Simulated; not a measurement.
# CHGaSi (triplet): B3LYP, r2SCANh, wB97M-V over a scan of the distance Ga2–Si3, cc-pVDZ

Aim: run CHGaSi (triplet) with these functionals over a scan of the distance Ga2–Si3, and hold them against the top wave-function level at the same points.

Method: cc-pVDZ, all electrons in the functionals; program: unnamed code, Gaussian basis.

Plan: B3LYP, r2SCANh, wB97M-V, at 1.902 Å; 2.136 Å; 2.325 Å; 2.524 Å; 2.772 Å; 3.264 Å; 3.680 Å; 4.374 Å; 5.211 Å; 6.404 Å; 7.771 Å (not every functional at every point).

30 further runs of the same task are left out: 2 for a mislabelled method, 2 for a known fault of the program, 19 that didn't finish, 7 set aside as unsound or not needed.

### Step 1. The system

The geometry derives from a PBE0/def2-TZVP stationary point (not a proven minimum). One bond is set to the value named and the two fragments are kept rigid. No spin-orbit coupling is included. The filled d shell of Ga may be among the frozen orbitals whatever the setting's name suggests; the logs give the count.

4 atoms, charge 0, spin multiplicity 3.

Atoms are counted from 1 here; the program's logs count them from 0.

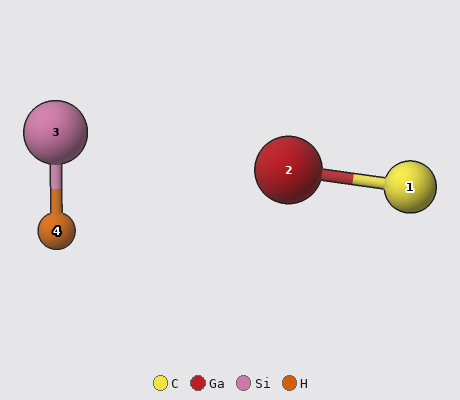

The geometry (carbon yellow, gallium red, silicon pink, hydrogen orange); atoms are numbered from 1 in the order of the file.

No dispersion term is added; wB97M-V holds VV10 nonlocal correlation. B3LYP takes the VWN-RPA correlation.

The geometry shown and the zero of energy belong to the point 3.680 Å. The yardstick, UCCSDT(Q), and other wave-function levels (R restricted, U unrestricted, valence and pair active spaces) come from earlier runs.

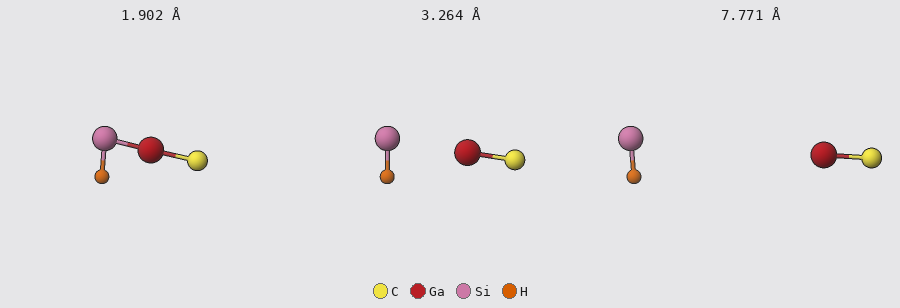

Three points of the scan; sticks are drawn by distance.

### Step 2. B3LYP, 1.902 Å

Contents of in.yaml:

```yaml
crystal:
  periodic: [false, false, false]
  atoms:
    - {symbol: C, position_ang: [0.000000, 0.024827, 2.206349]}
    - {symbol: Ga, position_ang: [0.000000, 0.000404, 0.289386]}
    - {symbol: Si, position_ang: [0.000000, -0.064075, -1.611521]}
    - {symbol: H, position_ang: [0.000000, 1.461626, -1.405158]}
basis:
  gaussian: {orbitals: cc-pVDZ}
magnetization: {spin_polarized: true, initial_magnetization: 2}
hamiltonian: {xc: {name: B3LYP}}
```

On the command line:

```
$ dft run in.yaml --threads 1 --pin off --events-out ev --progress --plain --max-ram 2393MiB
```

Standard output, shortened:

```text
Functional definition: B3LYP
  name "B3LYP"
  cite "Stephens, Devlin, Chabalowski & Frisch, J. Phys. Chem. 98, 11623 (1994) doi:10.1021/j100096a001"
  cite "Becke, Phys. Rev. A 38, 3098 (1988) doi:10.1103/PhysRevA.38.3098"
  cite "Lee, Yang & Parr, Phys. Rev. B 37, 785 (1988) doi:10.1103/PhysRevB.37.785"
  cite "Vosko, Wilk & Nusair, Can. J. Phys. 58, 1200 (1980) doi:10.1139/p80-159"
[...]
685 factors; integrals over basis functions are off by at most 1.1e-3 eV
[...]
mean field -61301.36355345 eV, -2252.7835590328 hartree, gradient 3.5e-5 eV, S^2 2.682971; 12 other end points of the search recorded, 0 dependent functions left out
reference -61301.36376297 eV, -2252.7835667326 hartree; 27, 25 occupied and 37, 39 virtual orbitals, 685 factors
Total energy: -61301.36376297 eV, -2252.7835667326 hartree
```

It took 26 s on 1 thread of Arm Neoverse V2, shared host.

From the report: ⟨S²⟩ of the determinant 2.683 (pure triplet: 2.00). The determinant is far from a pure spin state, so its energy mixes those of several spin states (harmless only where they are near-degenerate, as at dissociation).

### Step 3. B3LYP, 2.136 Å

Contents of in.yaml:

```yaml
crystal:
  periodic: [false, false, false]
  atoms:
    - {symbol: C, position_ang: [0.000000, 0.026909, 2.267742]}
    - {symbol: Ga, position_ang: [0.000000, 0.002486, 0.350779]}
    - {symbol: Si, position_ang: [0.000000, -0.069925, -1.783994]}
    - {symbol: H, position_ang: [0.000000, 1.455776, -1.577631]}
basis:
  gaussian: {orbitals: cc-pVDZ}
magnetization: {spin_polarized: true, initial_magnetization: 2}
hamiltonian: {xc: {name: B3LYP}}
```

Same command.

Standard output, shortened:

```text
Functional definition: B3LYP
  name "B3LYP"
  cite "Stephens, Devlin, Chabalowski & Frisch, J. Phys. Chem. 98, 11623 (1994) doi:10.1021/j100096a001"
  cite "Becke, Phys. Rev. A 38, 3098 (1988) doi:10.1103/PhysRevA.38.3098"
  cite "Lee, Yang & Parr, Phys. Rev. B 37, 785 (1988) doi:10.1103/PhysRevB.37.785"
  cite "Vosko, Wilk & Nusair, Can. J. Phys. 58, 1200 (1980) doi:10.1139/p80-159"
[...]
685 factors; integrals over basis functions are off by at most 1.2e-3 eV
[...]
mean field -61302.75428022 eV, -2252.8346672989 hartree, gradient 3.8e-6 eV, S^2 2.742052; 13 other end points of the search recorded, 0 dependent functions left out
reference -61302.75449317 eV, -2252.8346751247 hartree; 27, 25 occupied and 37, 39 virtual orbitals, 685 factors
Total energy: -61302.75449317 eV, -2252.8346751247 hartree
```

Run time: 30 s. Hardware: 1 thread of Arm Neoverse V2, shared host.

From the report: ⟨S²⟩ of the determinant 2.742 (pure triplet: 2.00). The determinant is far from a pure spin state, so its energy mixes those of several spin states (harmless only where they are near-degenerate, as at dissociation).

### Step 4. B3LYP, 2.325 Å

Contents of in.yaml:

```yaml
crystal:
  periodic: [false, false, false]
  atoms:
    - {symbol: C, position_ang: [0.000000, 0.028596, 2.317470]}
    - {symbol: Ga, position_ang: [0.000000, 0.004173, 0.400507]}
    - {symbol: Si, position_ang: [0.000000, -0.074664, -1.923698]}
    - {symbol: H, position_ang: [0.000000, 1.451037, -1.717335]}
basis:
  gaussian: {orbitals: cc-pVDZ}
magnetization: {spin_polarized: true, initial_magnetization: 2}
hamiltonian: {xc: {name: B3LYP}}
```

Launched as before.

Standard output, shortened:

```text
Functional definition: B3LYP
  name "B3LYP"
  cite "Stephens, Devlin, Chabalowski & Frisch, J. Phys. Chem. 98, 11623 (1994) doi:10.1021/j100096a001"
  cite "Becke, Phys. Rev. A 38, 3098 (1988) doi:10.1103/PhysRevA.38.3098"
  cite "Lee, Yang & Parr, Phys. Rev. B 37, 785 (1988) doi:10.1103/PhysRevB.37.785"
  cite "Vosko, Wilk & Nusair, Can. J. Phys. 58, 1200 (1980) doi:10.1139/p80-159"
[...]
685 factors; integrals over basis functions are off by at most 1.2e-3 eV
[...]
mean field -61303.04009806 eV, -2252.8451709107 hartree, gradient 1.7e-6 eV, S^2 2.772022; 16 other end points of the search recorded, 0 dependent functions left out
reference -61303.04031301 eV, -2252.8451788099 hartree; 27, 25 occupied and 37, 39 virtual orbitals, 685 factors
Total energy: -61303.04031301 eV, -2252.8451788099 hartree
```

It took 36 s on 1 thread of Arm Neoverse V2, shared host.

From the report: ⟨S²⟩ of the determinant 2.772 (pure triplet: 2.00). The determinant is far from a pure spin state, so its energy mixes those of several spin states (harmless only where they are near-degenerate, as at dissociation).

### Step 5. B3LYP, 2.524 Å

Contents of in.yaml:

```yaml
crystal:
  periodic: [false, false, false]
  atoms:
    - {symbol: C, position_ang: [0.000000, 0.030362, 2.369538]}
    - {symbol: Ga, position_ang: [0.000000, 0.005939, 0.452575]}
    - {symbol: Si, position_ang: [0.000000, -0.079626, -2.069974]}
    - {symbol: H, position_ang: [0.000000, 1.446075, -1.863611]}
basis:
  gaussian: {orbitals: cc-pVDZ}
magnetization: {spin_polarized: true, initial_magnetization: 2}
hamiltonian: {xc: {name: B3LYP}}
```

The command is unchanged.

Standard output, shortened:

```text
Functional definition: B3LYP
  name "B3LYP"
  cite "Stephens, Devlin, Chabalowski & Frisch, J. Phys. Chem. 98, 11623 (1994) doi:10.1021/j100096a001"
  cite "Becke, Phys. Rev. A 38, 3098 (1988) doi:10.1103/PhysRevA.38.3098"
  cite "Lee, Yang & Parr, Phys. Rev. B 37, 785 (1988) doi:10.1103/PhysRevB.37.785"
  cite "Vosko, Wilk & Nusair, Can. J. Phys. 58, 1200 (1980) doi:10.1139/p80-159"
[...]
686 factors; integrals over basis functions are off by at most 1.2e-3 eV
[...]
mean field -61302.98255593 eV, -2252.8430562763 hartree, gradient 3.4e-6 eV, S^2 2.801407; 15 other end points of the search recorded, 0 dependent functions left out
reference -61302.98277272 eV, -2252.8430642433 hartree; 27, 25 occupied and 37, 39 virtual orbitals, 686 factors
Total energy: -61302.98277272 eV, -2252.8430642433 hartree
```

It took 39 s on 1 thread of Arm Neoverse V2, shared host.

From the report: ⟨S²⟩ of the determinant 2.801 (pure triplet: 2.00). The determinant is far from a pure spin state, so its energy mixes those of several spin states (harmless only where they are near-degenerate, as at dissociation).

### Step 6. B3LYP, 2.772 Å

Contents of in.yaml:

```yaml
crystal:
  periodic: [false, false, false]
  atoms:
    - {symbol: C, position_ang: [0.000000, -0.316122, 2.771335]}
    - {symbol: Ga, position_ang: [0.000000, -0.340545, 0.854372]}
    - {symbol: Si, position_ang: [0.000000, -0.434517, -1.916035]}
    - {symbol: H, position_ang: [0.000000, 1.091184, -1.709672]}
basis:
  gaussian: {orbitals: cc-pVDZ}
magnetization: {spin_polarized: true, initial_magnetization: 2}
hamiltonian: {xc: {name: B3LYP}}
```

Same command.

Standard output, shortened:

```text
Functional definition: B3LYP
  name "B3LYP"
  cite "Stephens, Devlin, Chabalowski & Frisch, J. Phys. Chem. 98, 11623 (1994) doi:10.1021/j100096a001"
  cite "Becke, Phys. Rev. A 38, 3098 (1988) doi:10.1103/PhysRevA.38.3098"
  cite "Lee, Yang & Parr, Phys. Rev. B 37, 785 (1988) doi:10.1103/PhysRevB.37.785"
  cite "Vosko, Wilk & Nusair, Can. J. Phys. 58, 1200 (1980) doi:10.1139/p80-159"
[...]
686 factors; integrals over basis functions are off by at most 1.3e-3 eV
[...]
mean field -61302.72244649 eV, -2252.8334974309 hartree, gradient 7.2e-6 eV, S^2 2.716583; 23 other end points of the search recorded, 0 dependent functions left out
reference -61302.72266723 eV, -2252.8335055428 hartree; 27, 25 occupied and 37, 39 virtual orbitals, 686 factors
Total energy: -61302.72266723 eV, -2252.8335055428 hartree
```

Run time: 46 s. Hardware: 1 thread of Arm Neoverse V2, shared host.

From the report: ⟨S²⟩ of the determinant 2.717 (pure triplet: 2.00). The determinant is far from a pure spin state, so its energy mixes those of several spin states (harmless only where they are near-degenerate, as at dissociation).

### Step 7. B3LYP, 3.264 Å

Contents of in.yaml:

```yaml
crystal:
  periodic: [false, false, false]
  atoms:
    - {symbol: C, position_ang: [0.000000, -0.307782, 3.017193]}
    - {symbol: Ga, position_ang: [0.000000, -0.332205, 1.100230]}
    - {symbol: Si, position_ang: [0.000000, -0.442857, -2.161893]}
    - {symbol: H, position_ang: [0.000000, 1.082844, -1.955530]}
basis:
  gaussian: {orbitals: cc-pVDZ}
magnetization: {spin_polarized: true, initial_magnetization: 2}
hamiltonian: {xc: {name: B3LYP}}
```

The command is unchanged.

Standard output, shortened:

```text
Functional definition: B3LYP
  name "B3LYP"
  cite "Stephens, Devlin, Chabalowski & Frisch, J. Phys. Chem. 98, 11623 (1994) doi:10.1021/j100096a001"
  cite "Becke, Phys. Rev. A 38, 3098 (1988) doi:10.1103/PhysRevA.38.3098"
  cite "Lee, Yang & Parr, Phys. Rev. B 37, 785 (1988) doi:10.1103/PhysRevB.37.785"
  cite "Vosko, Wilk & Nusair, Can. J. Phys. 58, 1200 (1980) doi:10.1139/p80-159"
[...]
686 factors; integrals over basis functions are off by at most 1.3e-3 eV
[...]
mean field -61302.24659317 eV, -2252.8160101440 hartree, gradient 7.5e-6 eV, S^2 2.595932; 20 other end points of the search recorded, 0 dependent functions left out
reference -61302.24682566 eV, -2252.8160186877 hartree; 27, 25 occupied and 37, 39 virtual orbitals, 686 factors
Total energy: -61302.24682566 eV, -2252.8160186877 hartree
```

It took 45 s on 1 thread of Arm Neoverse V2, shared host.

From the report: ⟨S²⟩ of the determinant 2.596 (pure triplet: 2.00). The determinant is far from a pure spin state, so its energy mixes those of several spin states (harmless only where they are near-degenerate, as at dissociation).

### Step 8. B3LYP, 3.680 Å

Contents of in.yaml:

```yaml
crystal:
  periodic: [false, false, false]
  atoms:
    - {symbol: C, position_ang: [0.000000, -0.300731, 3.225074]}
    - {symbol: Ga, position_ang: [0.000000, -0.325154, 1.308111]}
    - {symbol: Si, position_ang: [0.000000, -0.449908, -2.369774]}
    - {symbol: H, position_ang: [0.000000, 1.075793, -2.163411]}
basis:
  gaussian: {orbitals: cc-pVDZ}
magnetization: {spin_polarized: true, initial_magnetization: 2}
hamiltonian: {xc: {name: B3LYP}}
```

Launched as before.

Standard output, shortened:

```text
Functional definition: B3LYP
  name "B3LYP"
  cite "Stephens, Devlin, Chabalowski & Frisch, J. Phys. Chem. 98, 11623 (1994) doi:10.1021/j100096a001"
  cite "Becke, Phys. Rev. A 38, 3098 (1988) doi:10.1103/PhysRevA.38.3098"
  cite "Lee, Yang & Parr, Phys. Rev. B 37, 785 (1988) doi:10.1103/PhysRevB.37.785"
  cite "Vosko, Wilk & Nusair, Can. J. Phys. 58, 1200 (1980) doi:10.1139/p80-159"
[...]
686 factors; integrals over basis functions are off by at most 1.3e-3 eV
[...]
mean field -61301.98655199 eV, -2252.8064538067 hartree, gradient 3.1e-6 eV, S^2 2.798498; 19 other end points of the search recorded, 0 dependent functions left out
reference -61301.98679053 eV, -2252.8064625731 hartree; 27, 25 occupied and 37, 39 virtual orbitals, 686 factors
Total energy: -61301.98679053 eV, -2252.8064625731 hartree
```

It took 53 s on 1 thread of Arm Neoverse V2, shared host.

From the report: ⟨S²⟩ of the determinant 2.798 (pure triplet: 2.00). The determinant is far from a pure spin state, so its energy mixes those of several spin states (harmless only where they are near-degenerate, as at dissociation).

### Step 9. B3LYP, 4.374 Å

Contents of in.yaml:

```yaml
crystal:
  periodic: [false, false, false]
  atoms:
    - {symbol: C, position_ang: [0.000000, -0.288968, 3.571874]}
    - {symbol: Ga, position_ang: [0.000000, -0.313391, 1.654911]}
    - {symbol: Si, position_ang: [0.000000, -0.461671, -2.716574]}
    - {symbol: H, position_ang: [0.000000, 1.064030, -2.510211]}
basis:
  gaussian: {orbitals: cc-pVDZ}
magnetization: {spin_polarized: true, initial_magnetization: 2}
hamiltonian: {xc: {name: B3LYP}}
```

Launched as before.

Standard output, shortened:

```text
Functional definition: B3LYP
  name "B3LYP"
  cite "Stephens, Devlin, Chabalowski & Frisch, J. Phys. Chem. 98, 11623 (1994) doi:10.1021/j100096a001"
  cite "Becke, Phys. Rev. A 38, 3098 (1988) doi:10.1103/PhysRevA.38.3098"
  cite "Lee, Yang & Parr, Phys. Rev. B 37, 785 (1988) doi:10.1103/PhysRevB.37.785"
  cite "Vosko, Wilk & Nusair, Can. J. Phys. 58, 1200 (1980) doi:10.1139/p80-159"
[...]
686 factors; integrals over basis functions are off by at most 1.3e-3 eV
[...]
mean field -61301.81621242 eV, -2252.8001939431 hartree, gradient 1.3e-6 eV, S^2 2.927800; 13 other end points of the search recorded, 0 dependent functions left out
reference -61301.81646045 eV, -2252.8002030578 hartree; 27, 25 occupied and 37, 39 virtual orbitals, 686 factors
Total energy: -61301.81646045 eV, -2252.8002030578 hartree
```

Run time: 36 s. Hardware: 1 thread of Arm Neoverse V2, shared host.

From the report: ⟨S²⟩ of the determinant 2.928 (pure triplet: 2.00). The determinant is far from a pure spin state, so its energy mixes those of several spin states (harmless only where they are near-degenerate, as at dissociation).

From 3.680 Å: +3.9 kcal/mol.

### Step 10. r2SCANh, 1.902 Å

Contents of in.yaml:

```yaml
crystal:
  periodic: [false, false, false]
  atoms:
    - {symbol: C, position_ang: [0.000000, 0.024827, 2.206349]}
    - {symbol: Ga, position_ang: [0.000000, 0.000404, 0.289386]}
    - {symbol: Si, position_ang: [0.000000, -0.064075, -1.611521]}
    - {symbol: H, position_ang: [0.000000, 1.461626, -1.405158]}
basis:
  gaussian: {orbitals: cc-pVDZ}
magnetization: {spin_polarized: true, initial_magnetization: 2}
hamiltonian: {xc: {name: r2SCANh}}
```

The command is unchanged.

Standard output, shortened:

```text
Functional definition: r2SCANh
  name "r2SCANh"
  cite "Bursch, Neugebauer, Ehlert & Grimme, J. Chem. Phys. 156, 134105 (2022) doi:10.1063/5.0086040"
  cite "Furness, Kaplan, Ning, Perdew & Sun, J. Phys. Chem. Lett. 11, 8208 (2020) doi:10.1021/acs.jpclett.0c02405"
  cite "Furness, Kaplan, Ning, Perdew & Sun, J. Phys. Chem. Lett. 11, 9248 (2020) doi:10.1021/acs.jpclett.0c03077"
  parent r2scan
[...]
685 factors; integrals over basis functions are off by at most 1.1e-3 eV
[...]
mean field -61297.72237876 eV, -2252.6497483310 hartree, gradient 5.4e-5 eV, S^2 2.788478; 9 other end points of the search recorded, 0 dependent functions left out
reference -61297.72238953 eV, -2252.6497487266 hartree; 27, 25 occupied and 37, 39 virtual orbitals, 685 factors
Total energy: -61297.72238953 eV, -2252.6497487266 hartree
```

It took 55 s on 1 thread of Arm Neoverse V2, shared host.

From the report: ⟨S²⟩ of the determinant 2.788 (pure triplet: 2.00). The determinant is far from a pure spin state, so its energy mixes those of several spin states (harmless only where they are near-degenerate, as at dissociation).

### Step 11. r2SCANh, 2.136 Å

Contents of in.yaml:

```yaml
crystal:
  periodic: [false, false, false]
  atoms:
    - {symbol: C, position_ang: [0.000000, 0.026909, 2.267742]}
    - {symbol: Ga, position_ang: [0.000000, 0.002486, 0.350779]}
    - {symbol: Si, position_ang: [0.000000, -0.069925, -1.783994]}
    - {symbol: H, position_ang: [0.000000, 1.455776, -1.577631]}
basis:
  gaussian: {orbitals: cc-pVDZ}
magnetization: {spin_polarized: true, initial_magnetization: 2}
hamiltonian: {xc: {name: r2SCANh}}
```

The command is unchanged.

Standard output, shortened:

```text
Functional definition: r2SCANh
  name "r2SCANh"
  cite "Bursch, Neugebauer, Ehlert & Grimme, J. Chem. Phys. 156, 134105 (2022) doi:10.1063/5.0086040"
  cite "Furness, Kaplan, Ning, Perdew & Sun, J. Phys. Chem. Lett. 11, 8208 (2020) doi:10.1021/acs.jpclett.0c02405"
  cite "Furness, Kaplan, Ning, Perdew & Sun, J. Phys. Chem. Lett. 11, 9248 (2020) doi:10.1021/acs.jpclett.0c03077"
  parent r2scan
[...]
685 factors; integrals over basis functions are off by at most 1.2e-3 eV
[...]
mean field -61299.03900172 eV, -2252.6981333322 hartree, gradient 2.2e-5 eV, S^2 2.827558; 13 other end points of the search recorded, 0 dependent functions left out
reference -61299.03901266 eV, -2252.6981337343 hartree; 27, 25 occupied and 37, 39 virtual orbitals, 685 factors
Total energy: -61299.03901266 eV, -2252.6981337343 hartree
```

Run time: 94 s. Hardware: 1 thread of Arm Neoverse V2, shared host.

From the report: ⟨S²⟩ of the determinant 2.828 (pure triplet: 2.00). The determinant is far from a pure spin state, so its energy mixes those of several spin states (harmless only where they are near-degenerate, as at dissociation).

### Step 12. r2SCANh, 2.325 Å

Contents of in.yaml:

```yaml
crystal:
  periodic: [false, false, false]
  atoms:
    - {symbol: C, position_ang: [0.000000, 0.028596, 2.317470]}
    - {symbol: Ga, position_ang: [0.000000, 0.004173, 0.400507]}
    - {symbol: Si, position_ang: [0.000000, -0.074664, -1.923698]}
    - {symbol: H, position_ang: [0.000000, 1.451037, -1.717335]}
basis:
  gaussian: {orbitals: cc-pVDZ}
magnetization: {spin_polarized: true, initial_magnetization: 2}
hamiltonian: {xc: {name: r2SCANh}}
```

Launched as before.

Standard output, shortened:

```text
Functional definition: r2SCANh
  name "r2SCANh"
  cite "Bursch, Neugebauer, Ehlert & Grimme, J. Chem. Phys. 156, 134105 (2022) doi:10.1063/5.0086040"
  cite "Furness, Kaplan, Ning, Perdew & Sun, J. Phys. Chem. Lett. 11, 8208 (2020) doi:10.1021/acs.jpclett.0c02405"
  cite "Furness, Kaplan, Ning, Perdew & Sun, J. Phys. Chem. Lett. 11, 9248 (2020) doi:10.1021/acs.jpclett.0c03077"
  parent r2scan
[...]
685 factors; integrals over basis functions are off by at most 1.2e-3 eV
[...]
mean field -61299.24909627 eV, -2252.7058541647 hartree, gradient 3.0e-6 eV, S^2 2.848786; 13 other end points of the search recorded, 0 dependent functions left out
reference -61299.24910735 eV, -2252.7058545719 hartree; 27, 25 occupied and 37, 39 virtual orbitals, 685 factors
Total energy: -61299.24910735 eV, -2252.7058545719 hartree
```

It took 85 s on 1 thread of Arm Neoverse V2, shared host.

From the report: ⟨S²⟩ of the determinant 2.849 (pure triplet: 2.00). The determinant is far from a pure spin state, so its energy mixes those of several spin states (harmless only where they are near-degenerate, as at dissociation).

### Step 13. r2SCANh, 2.524 Å

Contents of in.yaml:

```yaml
crystal:
  periodic: [false, false, false]
  atoms:
    - {symbol: C, position_ang: [0.000000, 0.030362, 2.369538]}
    - {symbol: Ga, position_ang: [0.000000, 0.005939, 0.452575]}
    - {symbol: Si, position_ang: [0.000000, -0.079626, -2.069974]}
    - {symbol: H, position_ang: [0.000000, 1.446075, -1.863611]}
basis:
  gaussian: {orbitals: cc-pVDZ}
magnetization: {spin_polarized: true, initial_magnetization: 2}
hamiltonian: {xc: {name: r2SCANh}}
```

Same command.

Standard output, shortened:

```text
Functional definition: r2SCANh
  name "r2SCANh"
  cite "Bursch, Neugebauer, Ehlert & Grimme, J. Chem. Phys. 156, 134105 (2022) doi:10.1063/5.0086040"
  cite "Furness, Kaplan, Ning, Perdew & Sun, J. Phys. Chem. Lett. 11, 8208 (2020) doi:10.1021/acs.jpclett.0c02405"
  cite "Furness, Kaplan, Ning, Perdew & Sun, J. Phys. Chem. Lett. 11, 9248 (2020) doi:10.1021/acs.jpclett.0c03077"
  parent r2scan
[...]
686 factors; integrals over basis functions are off by at most 1.2e-3 eV
[...]
mean field -61299.11115847 eV, -2252.7007850440 hartree, gradient 3.0e-5 eV, S^2 2.870878; 12 other end points of the search recorded, 0 dependent functions left out
reference -61299.11116970 eV, -2252.7007854565 hartree; 27, 25 occupied and 37, 39 virtual orbitals, 686 factors
Total energy: -61299.11116970 eV, -2252.7007854565 hartree
```

It took 86 s on 1 thread of Arm Neoverse V2, shared host.

From the report: ⟨S²⟩ of the determinant 2.871 (pure triplet: 2.00). The determinant is far from a pure spin state, so its energy mixes those of several spin states (harmless only where they are near-degenerate, as at dissociation).

(Part 1 of 3 ends here.)
